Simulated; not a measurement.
**CH7OPSi: a few steps of dynamics**

What does CH7OPSi do in its first 50 fs with a Nosé-Hoover thermostat, with the temperature set to 1500 K?

The runs use an electronic-structure code, Gaussian basis; r2SCAN/def2-SVP.

## Step 1: The geometry

An earlier PBE0-D4 in a triple-zeta def2 set relaxation fixed the geometry.

11 atoms, charge 0, spin multiplicity 1.

Atoms are counted from 1 here; the program's logs count them from 0.

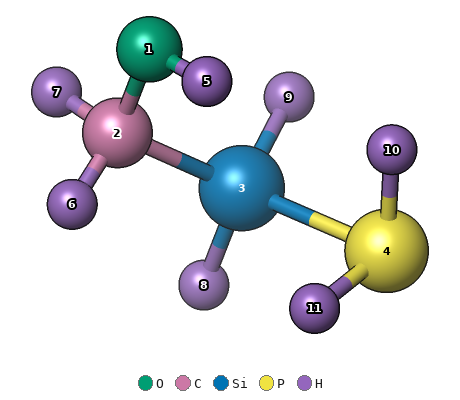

The structure; oxygen teal, carbon pink, silicon blue, phosphorus yellow, hydrogen purple; atoms are numbered from 1 in the order of the file.

## Step 2: The run

File in.yaml:

```yaml
crystal:
  periodic: [false, false, false]
  atoms:
    - {symbol: O, position_ang: [-1.619097, 0.784607, -0.511571]}
    - {symbol: C, position_ang: [-0.546645, 1.093336, 0.363131]}
    - {symbol: Si, position_ang: [0.452483, -0.430755, 0.884316]}
    - {symbol: P, position_ang: [1.172977, -1.645512, -0.878155]}
    - {symbol: H, position_ang: [-1.259574, 0.330930, -1.279305]}
    - {symbol: H, position_ang: [0.124227, 1.851169, -0.067055]}
    - {symbol: H, position_ang: [-0.993606, 1.544921, 1.253718]}
    - {symbol: H, position_ang: [1.652519, -0.005728, 1.657165]}
    - {symbol: H, position_ang: [-0.371491, -1.342459, 1.721380]}
    - {symbol: H, position_ang: [-0.112327, -1.726811, -1.482740]}
    - {symbol: H, position_ang: [1.565933, -0.510597, -1.640186]}
basis:
  gaussian: {orbitals: def2-SVP}
hamiltonian: {xc: {name: r2SCAN}}
md: {timestep: 1 fs, n_steps: 50, ensemble: nvt_nose_hoover, temperature: 1500, initial_velocities: maxwell_boltzmann, seed: 238}
```

On the command line:

```
$ dft run in.yaml --threads 4 --pin off --events-out ev --progress --plain --max-ram 10444MiB
```

Standard output:

```text
Functional definition: r2SCAN
  name "r2SCAN"
  cite "Furness, Kaplan, Ning, Perdew & Sun, J. Phys. Chem. Lett. 11, 8208 (2020) doi:10.1021/acs.jpclett.0c02405"
  cite "Furness, Kaplan, Ning, Perdew & Sun, J. Phys. Chem. Lett. 11, 9248 (2020) doi:10.1021/acs.jpclett.0c03077"
  parent r2scan
  parameter k0 = 0.174
  parameter k1 = 0.065
  parameter a1 = 4.9479
  exchange = r2scan_x(k0 = k0, k1 = k1, a1 = a1)
  correlation = r2scan_c
1110 factors; their error is unknown
mean field evaluation 1: about -20348.4195 eV, gradient 4.7e1 eV
mean field evaluation 2: about -20340.6474 eV, gradient 7.6e1 eV
mean field evaluation 4: about -20353.1694 eV, gradient 4.4e0 eV
mean field evaluation 8: about -20353.2118 eV, gradient 5.2e-2 eV
mean field evaluation 16: about -20353.1558 eV, gradient 2.7e-5 eV
mean field -20353.15577408 eV, -747.9646788330 hartree, gradient 2.7e-5 eV, S^2 0.000000; 0 other end points of the search recorded, 0 dependent functions left out
the calculation of the forces begins
reference -20353.15578395 eV, -747.9646791958 hartree; 25, 25 occupied and 74, 74 virtual orbitals, 1110 factors
md step     0: t =     0.00 fs  T =  1500.0 K  F+E_penalty+E_count = -20353.15577408 eV  E_kin = 1.745010 eV  conserved = -20351.41076409 eV  (26 SCF iters)
these checks for a lower state are left out or cut short: starts, cluster_reference, orbital_swaps, neighbouring_geometries, increment
1110 factors; their error is unknown
mean field -20353.03822021 eV, -747.9603588078 hartree, gradient 2.1e-5 eV, S^2 0.000000; 0 other end points of the search recorded, 0 dependent functions left out
the calculation of the forces begins
reference -20353.03823013 eV, -747.9603591726 hartree; 25, 25 occupied and 74, 74 virtual orbitals, 1110 factors
md step     1: t =     1.00 fs  T =  1412.2 K  F+E_penalty+E_count = -20353.03822021 eV  E_kin = 1.642919 eV  conserved = -20351.39530375 eV  (29 SCF iters)
these checks for a lower state are left out or cut short: starts, cluster_reference, orbital_swaps, neighbouring_geometries, increment
1110 factors; their error is unknown
mean field -20352.73549170 eV, -747.9492337404 hartree, gradient 2.3e-5 eV, S^2 0.000000; 0 other end points of the search recorded, 0 dependent functions left out
the calculation of the forces begins
reference -20352.73550167 eV, -747.9492341067 hartree; 25, 25 occupied and 74, 74 virtual orbitals, 1110 factors
md step     2: t =     2.00 fs  T =  1164.5 K  F+E_penalty+E_count = -20352.73549170 eV  E_kin = 1.354698 eV  conserved = -20351.38081918 eV  (29 SCF iters)
[... from here on, the SCF cycles and remarks between the steps are left out ...]
md step     3: t =     3.00 fs  T =   935.4 K  F+E_penalty+E_count = -20352.46212511 eV  E_kin = 1.088243 eV  conserved = -20351.37397909 eV  (30 SCF iters)
md step     4: t =     4.00 fs  T =   820.8 K  F+E_penalty+E_count = -20352.32804298 eV  E_kin = 0.954868 eV  conserved = -20351.37340664 eV  (31 SCF iters)
md step     5: t =     5.00 fs  T =   833.1 K  F+E_penalty+E_count = -20352.34524687 eV  E_kin = 0.969139 eV  conserved = -20351.37655355 eV  (30 SCF iters)
md step     6: t =     6.00 fs  T =   931.5 K  F+E_penalty+E_count = -20352.46536831 eV  E_kin = 1.083670 eV  conserved = -20351.38246331 eV  (30 SCF iters)
md step     7: t =     7.00 fs  T =  1030.9 K  F+E_penalty+E_count = -20352.59320316 eV  E_kin = 1.199339 eV  conserved = -20351.39507086 eV  (30 SCF iters)
md step     8: t =     8.00 fs  T =   990.0 K  F+E_penalty+E_count = -20352.55478459 eV  E_kin = 1.151737 eV  conserved = -20351.40478351 eV  (30 SCF iters)
md step     9: t =     9.00 fs  T =   772.9 K  F+E_penalty+E_count = -20352.27815007 eV  E_kin = 0.899156 eV  conserved = -20351.38126288 eV  (30 SCF iters)
md step    10: t =    10.00 fs  T =   630.6 K  F+E_penalty+E_count = -20352.10421966 eV  E_kin = 0.733610 eV  conserved = -20351.37338114 eV  (30 SCF iters)
md step    11: t =    11.00 fs  T =   651.1 K  F+E_penalty+E_count = -20352.14812998 eV  E_kin = 0.757416 eV  conserved = -20351.39403253 eV  (29 SCF iters)
md step    12: t =    12.00 fs  T =   651.5 K  F+E_penalty+E_count = -20352.14272387 eV  E_kin = 0.757927 eV  conserved = -20351.38875634 eV  (30 SCF iters)
md step    13: t =    13.00 fs  T =   615.3 K  F+E_penalty+E_count = -20352.09460099 eV  E_kin = 0.715817 eV  conserved = -20351.38345178 eV  (30 SCF iters)
md step    14: t =    14.00 fs  T =   586.1 K  F+E_penalty+E_count = -20352.06134127 eV  E_kin = 0.681879 eV  conserved = -20351.38488431 eV  (31 SCF iters)
md step    15: t =    15.00 fs  T =   559.5 K  F+E_penalty+E_count = -20352.02695834 eV  E_kin = 0.650946 eV  conserved = -20351.38223668 eV  (31 SCF iters)
md step    16: t =    16.00 fs  T =   557.8 K  F+E_penalty+E_count = -20352.02099891 eV  E_kin = 0.648957 eV  conserved = -20351.37913113 eV  (31 SCF iters)
md step    17: t =    17.00 fs  T =   606.9 K  F+E_penalty+E_count = -20352.07879460 eV  E_kin = 0.706004 eV  conserved = -20351.38086846 eV  (29 SCF iters)
md step    18: t =    18.00 fs  T =   679.9 K  F+E_penalty+E_count = -20352.16896424 eV  E_kin = 0.790975 eV  conserved = -20351.38725047 eV  (30 SCF iters)
md step    19: t =    19.00 fs  T =   694.6 K  F+E_penalty+E_count = -20352.19466951 eV  E_kin = 0.808031 eV  conserved = -20351.39725225 eV  (30 SCF iters)
md step    20: t =    20.00 fs  T =   579.2 K  F+E_penalty+E_count = -20352.05066325 eV  E_kin = 0.673846 eV  conserved = -20351.38876678 eV  (30 SCF iters)
md step    21: t =    21.00 fs  T =   500.2 K  F+E_penalty+E_count = -20351.92870503 eV  E_kin = 0.581878 eV  conserved = -20351.35998761 eV  (30 SCF iters)
md step    22: t =    22.00 fs  T =   699.5 K  F+E_penalty+E_count = -20352.18555527 eV  E_kin = 0.813772 eV  conserved = -20351.38638687 eV  (30 SCF iters)
md step    23: t =    23.00 fs  T =   948.9 K  F+E_penalty+E_count = -20352.49275684 eV  E_kin = 1.103929 eV  conserved = -20351.40551941 eV  (30 SCF iters)
md step    24: t =    24.00 fs  T =   992.5 K  F+E_penalty+E_count = -20352.52940266 eV  E_kin = 1.154606 eV  conserved = -20351.39403539 eV  (30 SCF iters)
md step    25: t =    25.00 fs  T =   893.8 K  F+E_penalty+E_count = -20352.40357838 eV  E_kin = 1.039836 eV  conserved = -20351.38553619 eV  (31 SCF iters)
md step    26: t =    26.00 fs  T =   764.9 K  F+E_penalty+E_count = -20352.24606269 eV  E_kin = 0.889796 eV  conserved = -20351.38039133 eV  (30 SCF iters)
md step    27: t =    27.00 fs  T =   689.0 K  F+E_penalty+E_count = -20352.14849047 eV  E_kin = 0.801539 eV  conserved = -20351.37320539 eV  (31 SCF iters)
md step    28: t =    28.00 fs  T =   749.4 K  F+E_penalty+E_count = -20352.21566061 eV  E_kin = 0.871798 eV  conserved = -20351.37232010 eV  (31 SCF iters)
md step    29: t =    29.00 fs  T =   946.9 K  F+E_penalty+E_count = -20352.45398399 eV  E_kin = 1.101546 eV  conserved = -20351.38359710 eV  (30 SCF iters)
md step    30: t =    30.00 fs  T =  1140.3 K  F+E_penalty+E_count = -20352.69255494 eV  E_kin = 1.326604 eV  conserved = -20351.40053207 eV  (30 SCF iters)
md step    31: t =    31.00 fs  T =  1132.1 K  F+E_penalty+E_count = -20352.68589944 eV  E_kin = 1.317026 eV  conserved = -20351.40725620 eV  (29 SCF iters)
md step    32: t =    32.00 fs  T =   899.1 K  F+E_penalty+E_count = -20352.38375785 eV  E_kin = 1.045985 eV  conserved = -20351.37962278 eV  (30 SCF iters)
md step    33: t =    33.00 fs  T =   752.2 K  F+E_penalty+E_count = -20352.19277875 eV  E_kin = 0.875061 eV  conserved = -20351.36246897 eV  (29 SCF iters)
md step    34: t =    34.00 fs  T =   848.4 K  F+E_penalty+E_count = -20352.33091297 eV  E_kin = 0.987021 eV  conserved = -20351.39155568 eV  (29 SCF iters)
md step    35: t =    35.00 fs  T =   924.3 K  F+E_penalty+E_count = -20352.42135801 eV  E_kin = 1.075233 eV  conserved = -20351.39711248 eV  (29 SCF iters)
md step    36: t =    36.00 fs  T =   852.1 K  F+E_penalty+E_count = -20352.32247029 eV  E_kin = 0.991334 eV  conserved = -20351.38554440 eV  (29 SCF iters)
md step    37: t =    37.00 fs  T =   733.5 K  F+E_penalty+E_count = -20352.17282399 eV  E_kin = 0.853273 eV  conserved = -20351.37710077 eV  (28 SCF iters)
md step    38: t =    38.00 fs  T =   674.4 K  F+E_penalty+E_count = -20352.09907788 eV  E_kin = 0.784536 eV  conserved = -20351.37497212 eV  (30 SCF iters)
md step    39: t =    39.00 fs  T =   706.6 K  F+E_penalty+E_count = -20352.13673445 eV  E_kin = 0.821984 eV  conserved = -20351.37810329 eV  (31 SCF iters)
md step    40: t =    40.00 fs  T =   794.1 K  F+E_penalty+E_count = -20352.24107440 eV  E_kin = 0.923857 eV  conserved = -20351.38384725 eV  (31 SCF iters)
md step    41: t =    41.00 fs  T =   867.7 K  F+E_penalty+E_count = -20352.32910985 eV  E_kin = 1.009387 eV  conserved = -20351.39008398 eV  (30 SCF iters)
md step    42: t =    42.00 fs  T =   849.7 K  F+E_penalty+E_count = -20352.31159375 eV  E_kin = 0.988457 eV  conserved = -20351.39745004 eV  (30 SCF iters)
md step    43: t =    43.00 fs  T =   682.9 K  F+E_penalty+E_count = -20352.10983701 eV  E_kin = 0.794430 eV  conserved = -20351.39333516 eV  (30 SCF iters)
md step    44: t =    44.00 fs  T =   484.2 K  F+E_penalty+E_count = -20351.84825804 eV  E_kin = 0.563340 eV  conserved = -20351.36567964 eV  (31 SCF iters)
md step    45: t =    45.00 fs  T =   527.4 K  F+E_penalty+E_count = -20351.90446271 eV  E_kin = 0.613552 eV  conserved = -20351.37421644 eV  (30 SCF iters)
md step    46: t =    46.00 fs  T =   730.4 K  F+E_penalty+E_count = -20352.16473093 eV  E_kin = 0.849669 eV  conserved = -20351.40163559 eV  (31 SCF iters)
md step    47: t =    47.00 fs  T =   788.2 K  F+E_penalty+E_count = -20352.22346793 eV  E_kin = 0.916989 eV  conserved = -20351.39710020 eV  (30 SCF iters)
md step    48: t =    48.00 fs  T =   670.7 K  F+E_penalty+E_count = -20352.07040366 eV  E_kin = 0.780282 eV  conserved = -20351.38472264 eV  (30 SCF iters)
md step    49: t =    49.00 fs  T =   507.1 K  F+E_penalty+E_count = -20351.86762480 eV  E_kin = 0.589966 eV  conserved = -20351.37555747 eV  (30 SCF iters)
these checks for a lower state are left out or cut short: starts, cluster_reference, orbital_swaps, neighbouring_geometries, increment
1110 factors; their error is unknown
mean field -20351.75373482 eV, -747.9131548403 hartree, gradient 2.7e-5 eV, S^2 0.000000; 0 other end points of the search recorded, 0 dependent functions left out
the calculation of the forces begins
reference -20351.75374486 eV, -747.9131552096 hartree; 25, 25 occupied and 74, 74 virtual orbitals, 1110 factors
1110 factors; their error is unknown
mean field evaluation 416: about -20351.7537 eV, gradient 5.0e-2 eV
mean field -20351.75373482 eV, -747.9131548403 hartree, gradient 2.6e-5 eV, S^2 0.000000; 1 other end points of the search recorded, 0 dependent functions left out
the calculation of the forces begins
reference -20351.75374486 eV, -747.9131552096 hartree; 25, 25 occupied and 74, 74 virtual orbitals, 1110 factors
md step    50: t =    50.00 fs  T =   415.3 K  F+E_penalty+E_count = -20351.75373482 eV  E_kin = 0.483087 eV  conserved = -20351.37120635 eV  (28 SCF iters)
Total energy: -20351.75374486 eV, -747.9131552096 hartree
Atom 0 at    -1.611616     1.032983    -0.596116 Å, force    -1.390665    -0.731723     0.602593 eV/Å
Atom 1 at    -0.865601     0.932934     0.556424 Å, force     0.754785     3.601571     1.367112 eV/Å
Atom 2 at     0.498368    -0.262860     0.892036 Å, force     3.403172    -0.747719    -0.779743 eV/Å
Atom 3 at     1.239996    -1.891246    -0.942752 Å, force    -0.819715     1.782420     0.947045 eV/Å
Atom 4 at    -0.994747     1.082320    -1.302702 Å, force     0.824947     0.066918    -1.289431 eV/Å
Atom 5 at    -0.271795     2.064587     0.723480 Å, force    -1.523046    -2.768101     0.145319 eV/Å
Atom 6 at    -1.514583     0.738097     1.464803 Å, force     0.041030     0.647663    -0.820094 eV/Å
Atom 7 at     1.780164     0.741450     1.321557 Å, force    -1.446578    -1.573016    -0.575478 eV/Å
Atom 8 at     0.273024    -1.216724     1.996727 Å, force    -0.277649     0.030284     0.387427 eV/Å
Atom 9 at    -0.015756    -1.736329    -1.650977 Å, force     0.132949    -0.139735     0.259671 eV/Å
Atom 10 at     1.693384    -0.689918    -1.581371 Å, force     0.300770    -0.168561    -0.244420 eV/Å
Dipole moment:    -0.017948     0.214966    -0.049207 e Å
```

Wall time 47 s (4 threads of INTEL XEON PLATINUM 8581C at 2.10GHz, shared host).

## Step 3: Frames and traces

Every 4 steps, with energies from the start:

```tsv
time (fs)	T (K)	potential (meV)	conserved (meV)	Si3–P4 (Å)
0.0	1500	0.0	0.00	2.259
4.0	821	827.7	37.36	2.188
8.0	990	601.0	5.98	2.132
12.0	652	1013.0	22.01	2.098
16.0	558	1134.8	31.63	2.088
20.0	579	1105.1	22.00	2.108
24.0	992	626.4	16.73	2.160
28.0	749	940.1	38.44	2.231
32.0	899	772.0	31.14	2.309
36.0	852	833.3	25.22	2.389
40.0	794	914.7	26.92	2.464
44.0	484	1307.5	45.08	2.523
48.0	671	1085.4	26.04	2.556
```

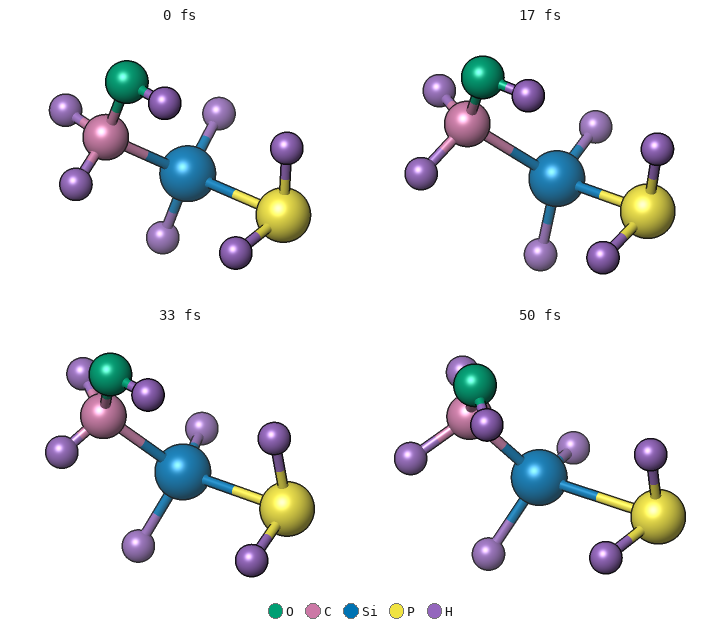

Four frames; sticks are those of the first frame.

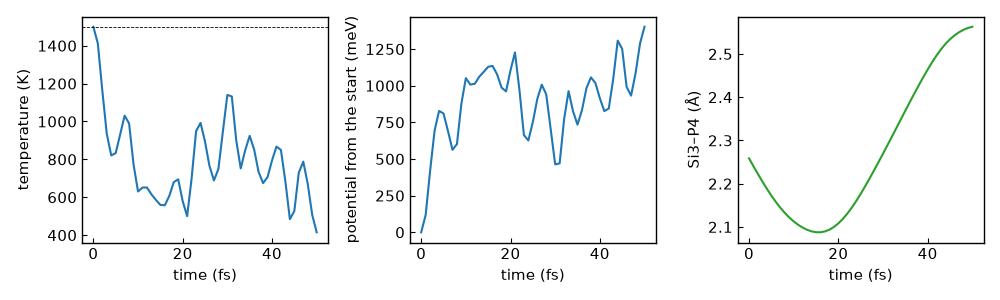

Temperature (the set value dashed), potential energy and the bond that swings most.

Positions (Å) and forces (eV/Å) at 50.0 fs:

```xyz
11

O    -1.612    1.033   -0.596   -1.391   -0.732    0.603
C    -0.866    0.933    0.556    0.755    3.602    1.367
Si    0.498   -0.263    0.892    3.403   -0.748   -0.780
P     1.240   -1.891   -0.943   -0.820    1.782    0.947
H    -0.995    1.082   -1.303    0.825    0.067   -1.289
H    -0.272    2.065    0.723   -1.523   -2.768    0.145
H    -1.515    0.738    1.465    0.041    0.648   -0.820
H     1.780    0.741    1.322   -1.447   -1.573   -0.575
H     0.273   -1.217    1.997   -0.278    0.030    0.387
H    -0.016   -1.736   -1.651    0.133   -0.140    0.260
H     1.693   -0.690   -1.581    0.301   -0.169   -0.244
```

## Step 4: Results

```
                              quantity                           value
                                length              50 steps of 1.0 fs
     temperature, first and last frame                     1500, 415 K
              temperature, second half  mean 770 K, from 415 to 1140 K
                swing of the potential                        1402 meV
largest change of the conserved energy                       50.78 meV
                       range of Si3–P4                2.088 to 2.563 Å
```

From 1500 K at the start the temperature swings between 415 and 1500 K: with 11 atoms it has no steady value yet; energy flows between kinetic and potential parts, and any thermostat adds or takes heat. The conserved energy moves by 50.78 meV, 3.6 % of the potential's swing. Si3–P4 swings most, by 0.48 Å; no bond breaks. A run of 50 fs gives no averages.

Hardware: 4 threads of Intel Xeon Platinum 8581C. The machine was shared, and the program was a development build.
